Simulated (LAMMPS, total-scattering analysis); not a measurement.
## Which pattern belongs to which temperature?

(Rb0.51,K0.49)Cl (Rb 25.5, K 24.5, Cl 50.0 atom %) was run from a melt by classical molecular dynamics (LAMMPS) with the Lennard-Jones and Coulomb ion parameters for SPC/E (Joung and Cheatham, J. Phys. Chem. B 112, 9020 (2008)), full charges, 1000 atoms, and sampled at 1000, 1200 and 1600 K. The totals are in Faber–Ziman form. Below 4 Å⁻¹ the partials are summed on the cell's own reciprocal vectors (from 0.16 Å⁻¹) and folded with a Gaussian of σ = 0.07 Å⁻¹; above it they are transforms of g(r) out to 16.0 Å, tapered over the last 40 %. X-rays take neutral-atom form factors, neutrons coherent lengths (Rb 7.08, K 3.67, Cl 9.5792 fm). G(r) = 4πrρ₀[g(r) − 1] carries the resolution of a Lorch-windowed transform up to 25 Å⁻¹. The patterns are simulated, not measured. These ion parameters were fitted for water; with full charges and no polarisation the melts tend to be sluggish and to freeze at too high a temperature.

X-ray S(Q):

```
Q (Å⁻¹)     A     B     C
   1.00  0.39  0.25  0.18
   1.25  0.58  0.44  0.37
   1.50  0.79  0.76  0.76
   1.75  0.93  0.92  0.93
   2.00  1.12  1.16  1.24
   2.25  1.18  1.22  1.24
   2.50  1.22  1.12  1.11
   2.75  1.11  1.08  1.09
   3.00  0.99  0.97  1.04
   3.25  0.88  0.85  0.86
   3.50  0.89  0.82  0.82
   3.75  0.91  0.89  0.92
   4.00  1.01  1.03  1.05
   4.25  1.08  1.11  1.13
   4.50  1.08  1.11  1.12
   4.75  1.04  1.04  1.04
   5.00  0.99  0.97  0.97
   5.25  0.95  0.94  0.92
   5.50  0.95  0.94  0.92
   5.75  0.97  0.97  0.97
   6.00  1.00  1.01  1.02
   6.25  1.03  1.04  1.05
   6.50  1.03  1.04  1.05
   6.75  1.02  1.02  1.02
   7.00  1.00  0.99  0.99
   7.25  0.98  0.98  0.97
   7.50  0.98  0.97  0.97
   7.75  0.98  0.98  0.98
   8.00  1.00  1.00  1.01
```

Maxima of the X-ray G(r), r in Å (Å⁻²): A: 3.13 (0.6), 4.87 (0.1); B: 3.16 (0.8), 4.75 (0.1), 7.05 (0.0), 9.36 (0.1); C: 3.17 (0.9), 4.55 (0.1), 6.61 (0.1), 9.15 (0.1).

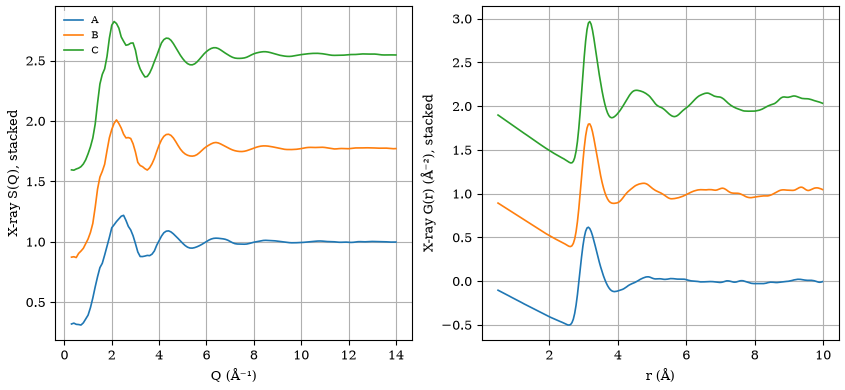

**Question.** Match A to C with the temperatures and say which state each is in.

The highest of the first maxima of G(r) sinks as thermal motion grows: C 0.93, B 0.78, A 0.62. The oscillations beyond 6 Å have r.m.s. C 0.05, B 0.03, A 0.01 Å⁻².

| pattern | T (K) | state | density (g/cm³) | largest m.s.d. (Å²) | Q6 |
| --- | --- | --- | --- | --- | --- |
| C | 1000 | liquid | 1.768 | 17.34 | 0.02 |
| B | 1200 | liquid | 1.622 | 32.65 | 0.02 |
| A | 1600 | liquid | 1.327 | 82.84 | 0.02 |

Q6 is the global bond-order parameter: in a liquid or glass it falls as one over the root of the number of bonds (a few hundredths in 600 atoms, up to 0.15 in 64), and in a crystal it lies between about 0.1 and 0.65 by structure.

Measured cost of a run of the study that this comes from (LAMMPS, dynamics of 29137 steps in all, K49Rb51Cl100, 1000 atoms): 96 s on 1 thread of Intel Xeon Platinum 8559C (Emerald Rapids), shared host.

[Logs are printed without paths, hosts, clocks, repeated set-up lines and the standing remarks that a program may print on its own settings, such as how far it seeks lower states.]
